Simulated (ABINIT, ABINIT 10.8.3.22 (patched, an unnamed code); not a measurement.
## Converging GW for KMgH3 (Pm-3m) in ABINIT

Wanted: a converged G0W0 gap of KMgH3 (Pm-3m), or an estimate of the limit.

Program: ABINIT 10.8.3.22 (patched build). Level of theory: LDA and many-body steps on it, plane waves. Results are calculated unless marked as measured.

## Step 1: The starting structure

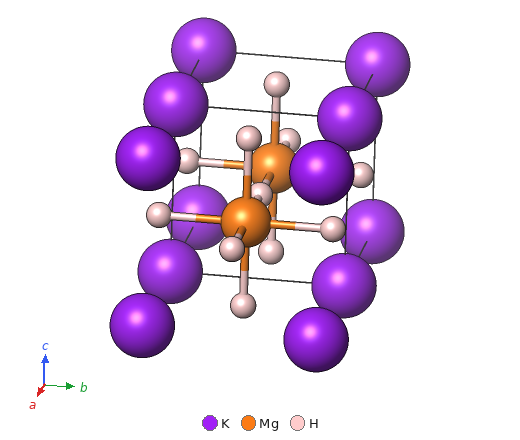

Start, viewed slightly off an axis; potassium purple, magnesium orange, hydrogen pink. 2×1×1 cells are drawn. Some periodic images of atoms are drawn too.

The cell and positions come from the Crystallography Open Database and are kept as given unless a step says otherwise.

## Step 2: Empty states on the mesh, 2×2×2 mesh, 126 bands

This step: ABINIT 10.8.3.22 (patched build); DFT, LDA, plane waves, norm-conserving pseudopotentials.

The sums over transitions need many empty states on a uniform mesh; this step solves for them.

Contents of run.abi:

```
acell 3*1.0 Angstrom
rprim 
  4.025000000000 0.000000000000 0.000000000000
  0.000000000000 4.025000000000 0.000000000000
  0.000000000000 0.000000000000 4.025000000000
ntypat 3
znucl 19 12 1
natom 5
typat 1 2 3 3 3
xred 
  0.000000000000 0.000000000000 0.000000000000
  0.500000000000 0.500000000000 0.500000000000
  0.000000000000 0.500000000000 0.500000000000
  0.500000000000 0.000000000000 0.500000000000
  0.500000000000 0.500000000000 0.000000000000
pp_dirpath "pseudos"
pseudos "K.upf, Mg.upf, H.upf"
ecut 38
ngkpt 2 2 2
nshiftk 1
shiftk 0 0 0
kptopt 1
chksymbreak 0
iscf -2
irdden 1
istwfk *1
nband 126
nbdbuf 10
tolwfr 1e-09
nstep 60
prtvol 0
indata_prefix "in"
outdata_prefix "out"
tmpdata_prefix "tmp"
```

Started as:

```
$ abinit run.abi > log
```

Numbers of over 12 decimals in the logs are rounded to 6 here.

Log:

```text
.Version 10.8.3.22 of ABINIT. v10.8.2 released Aug 2026.

 Symmetries : space group Pm -3 m (#221); Bravais cP (primitive cubic)
[... echo of the input left out ...]
== DATASET  1 ==================================================================
-   mpi_nproc: 1, omp_nthreads: -1 (-1 if OMP is not activated)

--- !DatasetInfo
iteration_state: {dtset: 1, }
dimensions: {natom: 5, nkpt: 4, mband: 126, nsppol: 1, nspinor: 1, nspden: 1, mpw: 4950, }
cutoff_energies: {ecut:  38.0, pawecutdg:  -1.0, }
[...]
2.64519    2.64519    2.67729    2.67729    2.71196    2.71196    2.71196    2.75776
   2.75776    2.75776    2.77217    2.79156    2.79156    2.87155    2.87156    2.87156
   2.90677    2.90679    2.90702    2.91785    2.94454    2.94626
 prteigrs : prtvol=0 or 1, do not print more k-points.

== END DATASET(S) ==============================================================
================================================================================

 -outvars: echo values of variables after computation  --------
            nband         126
             nkpt           4
          spgroup         221
 [... the other variables as echoed above ...]

 Calculation completed.
```

Run time: 64 s. Hardware: 1 MPI rank of Arm Neoverse V1, shared host; peak memory 0.11 GiB.

This step gave:

- gap: 2.048 eV
- k of the valence top: 0.5, 0, 0
- k of the conduction bottom: 0.5, 0.5, 0.5
- least direct gap: 4.216 eV
- k points computed: 4
- lowest point of the top converged band, above the valence top: 70.7572 eV

On this mesh the gap is 2.048 eV.

The density comes from a self-consistent run that is not shown.

## Step 3: Screening, 2×2×2 mesh, 24 bands, screening to 62.6 eV

The RPA dielectric matrix is built and inverted for each q.

This step: RPA screening on LDA, plane waves, norm-conserving pseudopotentials.

run.abi, as its differences from that of step 2:

```diff
@@ -23,10 +23,11 @@
 chksymbreak 0
-iscf -2
-irdden 1
 istwfk *1
-nband 126
-nbdbuf 10
-tolwfr 1e-09
-nstep 60
-prtvol 0
+occopt 1
+irdwfk 1
+optdriver 3
+nband 24
+ecuteps 2.3
+inclvkb 2
+awtr 1
+symchi 1
 indata_prefix "in"
```

Started as:

```
$ abinit run.abi > log
```

Log:

```text
.Version 10.8.3.22 of ABINIT. v10.8.2 released Aug 2026.

 Symmetries : space group Pm -3 m (#221); Bravais cP (primitive cubic)
[... echo of the input left out ...]
== DATASET  1 ==================================================================
-   mpi_nproc: 1, omp_nthreads: -1 (-1 if OMP is not activated)

--- !DatasetInfo
iteration_state: {dtset: 1, }
dimensions: {natom: 5, nkpt: 4, mband: 24, nsppol: 1, nspinor: 1, nspden: 1, mpw: 4950, }
cutoff_energies: {ecut:  38.0, pawecutdg:  -1.0, }
electrons: {nelect:   2.20000000E+01, charge:   0.00000000E+00, occopt:   1.00000000E+00, tsmear:   1.00000000E-02, }

 SCREENING: Calculation of the susceptibility and dielectric matrices

 Based on a program developped by R.W. Godby, V. Olevano, G. Onida, and L. Reining.
 Incorporated in ABINIT by V. Olevano, G.-M. Rignanese, and M. Torrent.
.Using double precision arithmetic ; gwpc =  8

[... cell and pseudopotentials left out ...]
--------------------------------------------------------------------------------

 ==== K-mesh for the wavefunctions ====
 Number of points in the irreducible wedge :     4
[... list of points left out ...]
 Together with 48 symmetry operations and time-reversal symmetry
 yields     8 points in the full Brillouin Zone.

 ==== Q-mesh for the screening function ====
 Number of points in the irreducible wedge :     4
[... list of points left out ...]
 Together with 48 symmetry operations and time-reversal symmetry
 yields     8 points in the full Brillouin Zone.

 setmesh: FFT mesh size selected  =    25x   25x   25
          total number of points  =        15625

 vcoul_init : cutoff-mode = AUXILIARY_FUNCTION
 q-points for optical limit:   1
     1)      0.000010    0.000020    0.000030

- screening: taking advantage of time-reversal symmetry
- Maximum band index for partially occupied states nbvw = 11
- Remaining bands to be divided among processors   nbcw = 13
- Number of bands treated by each node ~13

 Number of electrons calculated from density =   22.0000; Expected =   22.0000
 average of density, n =  0.049995
 r_s =    1.6839
 omega_plasma =   21.5685 [eV]

 calculating chi0 at frequencies [eV] :
  1    0.000000E+00    0.000000E+00
  2    0.000000E+00    2.156849E+01

--------------------------------------------------------------------------------
  q-point number  1        q = ( 0.000000, 0.000000, 0.000000) [r.l.u.]
--------------------------------------------------------------------------------
[... chi0 elements left out ...]
 For q-point:  0.000010 0.000020 0.000030
  dielectric constant =   4.3454
  dielectric constant without local fields =   4.8746

  Average fulfillment of the sum rule on Im[epsilon] for q-point    1 :     21.36  [%]
[... wings left out ...]
  q-point number  2        q = ( 0.500000, 0.000000, 0.000000) [r.l.u.]
--------------------------------------------------------------------------------
[... chi0 elements left out ...]
  Average fulfillment of the sum rule on Im[epsilon] for q-point    2 :     33.88  [%]

 [... 2 further q-points ...]
```

It took 4 s on 1 MPI rank; peak memory 0.15 GiB.

Numbers from this step:

```
ε∞ with local fields, on this mesh, along the program's q direction : 4.345
the same without local fields                                       : 4.875
plasma frequency                                                    : 21.57 eV
plane waves in the screening matrix                                 : 81
```

Local fields lower ε∞ by 11 %. On a Γ-centred mesh this coarse the value itself is usually too large, while a short band sum pulls it down.

## Step 4: 24 bands, 62.6 eV

The self-energy is evaluated for the states that the input lists, and the levels follow from it, in one-shot runs by the linearised quasiparticle equation.

This step: G0W0 on LDA, plane waves, norm-conserving pseudopotentials.

run.abi, as its differences from that of step 3:

```diff
@@ -26,8 +26,19 @@
 irdwfk 1
-optdriver 3
+optdriver 4
 nband 24
+gwcalctyp 0
+ecutsigx 38
+symsigma 1
+nkptgw 3
+kptgw 
+  0.5000000000 0.0000000000 0.0000000000
+  0.5000000000 0.5000000000 0.5000000000
+  0.0000000000 0.0000000000 0.0000000000
+bdgw 
+  10 13
+  9 15
+  10 14
 ecuteps 2.3
-inclvkb 2
-awtr 1
-symchi 1
+irdscr 1
+ppmodel 1
 indata_prefix "in"
```

Started as:

```
$ abinit run.abi > log
```

Log:

```text
.Version 10.8.3.22 of ABINIT. v10.8.2 released Aug 2026.

 Symmetries : space group Pm -3 m (#221); Bravais cP (primitive cubic)
[... echo of the input left out ...]
== DATASET  1 ==================================================================
-   mpi_nproc: 1, omp_nthreads: -1 (-1 if OMP is not activated)

--- !DatasetInfo
iteration_state: {dtset: 1, }
dimensions: {natom: 5, nkpt: 4, mband: 24, nsppol: 1, nspinor: 1, nspden: 1, mpw: 4950, }
cutoff_energies: {ecut:  38.0, pawecutdg:  -1.0, }
electrons: {nelect:   2.20000000E+01, charge:   0.00000000E+00, occopt:   1.00000000E+00, tsmear:   1.00000000E-02, }

 SIGMA: Calculation of the GW corrections

 Based on a program developped by R.W. Godby, V. Olevano, G. Onida, and L. Reining.
 Incorporated in ABINIT by V. Olevano, G.-M. Rignanese, and M. Torrent.
.Using double precision arithmetic ; gwpc =  8

[... cell and pseudopotentials left out ...]
--------------------------------------------------------------------------------

 ==== K-mesh for the wavefunctions ====
 Number of points in the irreducible wedge :     4
[... list of points left out ...]
 Together with 48 symmetry operations and time-reversal symmetry
 yields     8 points in the full Brillouin Zone.

 ==== Q-mesh for screening function ====
 Number of points in the irreducible wedge :     4
[... list of points left out ...]
 Together with 48 symmetry operations and time-reversal symmetry
 yields     8 points in the full Brillouin Zone.

 vcoul_init : cutoff-mode = AUXILIARY_FUNCTION
 q-points for optical limit:   1
     1)      0.000010    0.000020    0.000030
 setmesh: FFT mesh size selected  =    45x   45x   45
          total number of points  =        91125

 Number of electrons calculated from density =   22.0000; Expected =   22.0000
 average of density, n =  0.049995
 r_s =    1.6839
 omega_plasma =   21.5685 [eV]

 === KS Band Gaps ===
  >>>> For spin  1
   Minimum direct gap =   4.2158 [eV], located at k-point      :   0.5000  0.5000  0.5000
   Fundamental gap    =   2.0485 [eV], Top of valence bands at :   0.5000  0.0000  0.0000
                                       Bottom of conduction at :   0.5000  0.5000  0.5000
 SIGMA fundamental parameters:
 PLASMON POLE MODEL  1
 number of plane-waves for SigmaX                 4945
 number of plane-waves for SigmaC and W             81
 number of plane-waves for wavefunctions          4945
 number of bands                                    24
 number of independent spin polarizations            1
 number of spinorial components                      1
 number of k-points in IBZ                           4
 number of q-points in IBZ                           4
 number of symmetry operations                      48
 number of k-points in BZ                            8
 number of q-points in BZ                            8
 number of frequencies for dSigma/dE                 9
 frequency step for dSigma/dE [eV]                0.25
 number of omega for Sigma on real axis              0
 max omega for Sigma on real axis  [eV]           0.00
 zcut for avoiding poles [eV]                     0.10

 EPSILON^-1 parameters (SCR file):
 dimension of the eps^-1 matrix on file             81
 dimension of the eps^-1 matrix used                81
 number of plane-waves for wavefunctions          4945
 number of bands                                    24
 number of q-points in IBZ                           4
 number of frequencies                               2
 number of real frequencies                          1
 number of imag frequencies                          1

 matrix elements of self-energy operator (all in [eV])

 Perturbative Calculation

--- !SelfEnergy_ee
iteration_state: {dtset: 1, }
kpoint     : [   0.500,    0.000,    0.000, ]
spin       : 1
KS_gap     :    5.054
QP_gap     :    7.553
Delta_QP_KS:    2.499
data: !SigmaeeData |
     Band     E0 <VxcDFT>   SigX SigC(E0)      Z dSigC/dE  Sig(E)    E-E0       E
       10  -1.018 -10.065 -13.670   2.977   0.777  -0.286 -10.554  -0.488  -1.506
       11   1.864 -11.059 -14.320   2.884   0.795  -0.257 -11.359  -0.300   1.564
       12   6.918  -9.618  -4.223  -2.739   0.828  -0.208  -7.419   2.199   9.117
       13   6.918  -9.618  -4.223  -2.739   0.828  -0.208  -7.419   2.199   9.117

--- !SelfEnergy_ee
iteration_state: {dtset: 1, }
kpoint     : [   0.500,    0.500,    0.500, ]
spin       : 1
KS_gap     :    4.216
QP_gap     :    6.524
Delta_QP_KS:    2.308
data: !SigmaeeData |
     Band     E0 <VxcDFT>   SigX SigC(E0)      Z dSigC/dE  Sig(E)    E-E0       E
        9  -0.303 -10.514 -14.164   3.035   0.781  -0.280 -10.994  -0.481  -0.784
       10  -0.303 -10.514 -14.164   3.035   0.781  -0.280 -10.994  -0.481  -0.784
[...]
--- !SelfEnergy_ee
iteration_state: {dtset: 1, }
kpoint     : [   0.000,    0.000,    0.000, ]
spin       : 1
KS_gap     :    5.981
QP_gap     :    8.268
Delta_QP_KS:    2.287
data: !SigmaeeData |
     Band     E0 <VxcDFT>   SigX SigC(E0)      Z dSigC/dE  Sig(E)    E-E0       E
[...]
12   7.350  -9.313  -4.160  -2.732   0.826  -0.210  -7.312   2.001   9.352
       13   7.350  -9.313  -4.160  -2.732   0.826  -0.210  -7.312   2.001   9.351
       14   7.350  -9.313  -4.160  -2.732   0.826  -0.210  -7.312   2.001   9.351

== END DATASET(S) ==============================================================
================================================================================

 -outvars: echo values of variables after computation  --------
           etotal      0.0000000000E+00
            nband          24
             nkpt           4
          spgroup         221
 [... the other variables as echoed above ...]

 Calculation completed.
```

Elapsed: 4.4 s, on 1 MPI rank; peak memory 0.19 GiB.

Numbers from this step:

```
G0W0 gap on the points computed              : 4.176 eV
starting gap on the mesh                     : 2.048 eV
k of the valence top                         : 0.5, 0, 0
k of the conduction bottom                   : 0.5, 0.5, 0.5
Z at the valence top                         : 0.795
Z at the conduction bottom                   : 0.828
least direct G0W0 gap on the computed points : 6.524 eV
```

The gap on the mesh goes from 2.05 eV to 4.18 eV, a correction of +2.13 eV.

## Step 5: Screening, 2×2×2 mesh, 54 bands, screening to 114.3 eV

This step: RPA screening on LDA, plane waves, norm-conserving pseudopotentials.

run.abi, as its differences from that of step 4:

```diff
@@ -26,19 +26,8 @@
 irdwfk 1
-optdriver 4
-nband 24
-gwcalctyp 0
-ecutsigx 38
-symsigma 1
-nkptgw 3
-kptgw 
-  0.5000000000 0.0000000000 0.0000000000
-  0.5000000000 0.5000000000 0.5000000000
-  0.0000000000 0.0000000000 0.0000000000
-bdgw 
-  10 13
-  9 15
-  10 14
-ecuteps 2.3
-irdscr 1
-ppmodel 1
+optdriver 3
+nband 54
+ecuteps 4.2
+inclvkb 2
+awtr 1
+symchi 1
 indata_prefix "in"
```

Started as:

```
$ abinit run.abi > log
```

Log:

```text
.Version 10.8.3.22 of ABINIT. v10.8.2 released Aug 2026.

 Symmetries : space group Pm -3 m (#221); Bravais cP (primitive cubic)
[... echo of the input left out ...]
== DATASET  1 ==================================================================
-   mpi_nproc: 1, omp_nthreads: -1 (-1 if OMP is not activated)

--- !DatasetInfo
iteration_state: {dtset: 1, }
dimensions: {natom: 5, nkpt: 4, mband: 54, nsppol: 1, nspinor: 1, nspden: 1, mpw: 4950, }
cutoff_energies: {ecut:  38.0, pawecutdg:  -1.0, }
electrons: {nelect:   2.20000000E+01, charge:   0.00000000E+00, occopt:   1.00000000E+00, tsmear:   1.00000000E-02, }

 SCREENING: Calculation of the susceptibility and dielectric matrices

 Based on a program developped by R.W. Godby, V. Olevano, G. Onida, and L. Reining.
 Incorporated in ABINIT by V. Olevano, G.-M. Rignanese, and M. Torrent.
.Using double precision arithmetic ; gwpc =  8

[... cell and pseudopotentials left out ...]
--------------------------------------------------------------------------------

 ==== K-mesh for the wavefunctions ====
 Number of points in the irreducible wedge :     4
[... list of points left out ...]
 Together with 48 symmetry operations and time-reversal symmetry
 yields     8 points in the full Brillouin Zone.

 ==== Q-mesh for the screening function ====
 Number of points in the irreducible wedge :     4
[... list of points left out ...]
 Together with 48 symmetry operations and time-reversal symmetry
 yields     8 points in the full Brillouin Zone.

 setmesh: FFT mesh size selected  =    27x   27x   27
          total number of points  =        19683

 vcoul_init : cutoff-mode = AUXILIARY_FUNCTION
 q-points for optical limit:   1
     1)      0.000010    0.000020    0.000030

- screening: taking advantage of time-reversal symmetry
- Maximum band index for partially occupied states nbvw = 11
- Remaining bands to be divided among processors   nbcw = 43
- Number of bands treated by each node ~43

 Number of electrons calculated from density =   22.0000; Expected =   22.0000
 average of density, n =  0.049995
 r_s =    1.6839
 omega_plasma =   21.5685 [eV]

 calculating chi0 at frequencies [eV] :
  1    0.000000E+00    0.000000E+00
  2    0.000000E+00    2.156849E+01

--------------------------------------------------------------------------------
  q-point number  1        q = ( 0.000000, 0.000000, 0.000000) [r.l.u.]
--------------------------------------------------------------------------------
[... chi0 elements left out ...]
 For q-point:  0.000010 0.000020 0.000030
  dielectric constant =   4.3774
  dielectric constant without local fields =   4.9156

  Average fulfillment of the sum rule on Im[epsilon] for q-point    1 :     44.37  [%]
[... wings left out ...]
  q-point number  2        q = ( 0.500000, 0.000000, 0.000000) [r.l.u.]
--------------------------------------------------------------------------------
[... chi0 elements left out ...]
  Average fulfillment of the sum rule on Im[epsilon] for q-point    2 :     51.36  [%]

 [... 2 further q-points ...]
```

The job ended after 8.2 s (1 MPI rank; peak memory 0.17 GiB).

This step gave:

* ε∞ with local fields, on this mesh, along the program's q direction: 4.377
* the same without local fields: 4.916
* plasma frequency: 21.57 eV
* plane waves in the screening matrix: 179

(Part 1 of 2 ends here.)

[Paths, hosts, dates, memory and timing lines, banners, echoed tables and standing remarks are left out of the program output.]

[Logs are printed without paths, hosts, clocks, repeated set-up lines and the standing remarks that a program may print on its own settings, such as how far it seeks lower states.]

[Runs of the session that timed out or met a known fault of the program may be left out.]

[Hosts, paths, dates, database ids (printed as entryN), source tags and the programs' standing remarks are cut or masked in the printed files.]

[G0W0 gaps are taken among the corrected bands and points alone; a level outside them can change the order at an edge.]

[Where the unnamed code stands beside ABINIT at settings called matched, ABINIT's density can come from a denser mesh and the files from another edition; pairs whose starting gaps differed by over 0.03 eV were left out, so agreement reads better than it is.]
